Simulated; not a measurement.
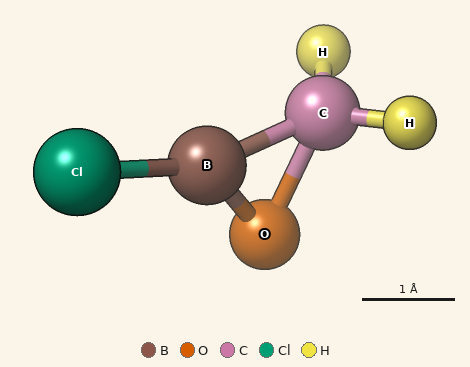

Fig. 1: The structure (ball-and-stick view, seen at a tilt). Bond lengths as drawn: B–C 1.50 Å, B–Cl 1.72 Å, B–O 1.32 Å, C–H 1.09 Å and C–O 1.52 Å.

# CH$_{2}$BClO: single-point calculation

The run: single-point calculation of CH$_{2}$BClO. Method and program: RHF-MP2, frozen core/def2-QZVPP.

The geometry comes from this level: PBE0-D4/def2-TZVP.

Input:
```yaml
crystal:
  periodic: [false, false, false]
  atoms:
    - {symbol: B, position_ang: [-0.657790, -0.400480, 0.181444]}
    - {symbol: O, position_ang: [-0.852025, 0.313414, -0.917622]}
    - {symbol: C, position_ang: [-0.779456, 1.083513, 0.385352]}
    - {symbol: Cl, position_ang: [-0.448394, -2.048767, 0.610112]}
    - {symbol: H, position_ang: [0.087272, 1.735932, 0.431925]}
    - {symbol: H, position_ang: [-1.722448, 1.559713, 0.636472]}
basis:
  gaussian: {orbitals: "def2-QZVPP.json"}
correlation: {method: mp2}
```

Run as:
```bash
dft run in.yaml --threads 4 --pin off --events-out ev --progress --plain --max-ram 9574MiB
```

Output:
```
Functional definition: HF
  name "HF"
  cite "Fock, Z. Phys. 61, 126 (1930) doi:10.1007/BF01340294"
  parent pbe
  exchange = exact_x
  correlation = 0
1823 factors; integrals over basis functions are off by at most 8.5e-4 eV
mean field evaluation 1: about -16274.9194 eV, gradient 3.5e1 eV
mean field evaluation 2: about -16275.0314 eV, gradient 3.5e1 eV
mean field evaluation 4: about -16277.6536 eV, gradient 3.8e0 eV
mean field evaluation 8: about -16277.7019 eV, gradient 2.3e-1 eV
mean field -16277.70217503 eV, -598.1945215096 hartree, gradient 1.8e-6 eV, S^2 0.000000; 0 other end points of the search recorded, 0 dependent functions left out
8 core orbitals not correlated: weight in the atoms' cores, before any rotation towards them, 1.000 or more for the frozen orbitals, at most 0.000 for the correlated occupied ones
reference -16277.70217503 eV, -598.1945215096 hartree; 11, 11 occupied and 282, 282 virtual orbitals, 1823 factors
second order -19.98521295 eV of doubles, -0.00000000 eV of singles
Total energy: -16297.68738798 eV, -598.9289645390 hartree
```

Results in brief:

| quantity | value |
| --- | --- |
| outcome | converged |
| total energy | −16297.6874 eV |
| mean-field energy | −16277.7022 eV |
| SCF solution under orbital rotations | stable |
| hardware | 4 threads of AMD EPYC, 180 GiB of memory available, shared host |
| wall time | 16 s (CPU time 45 s) |
| peak memory | 1 GiB |
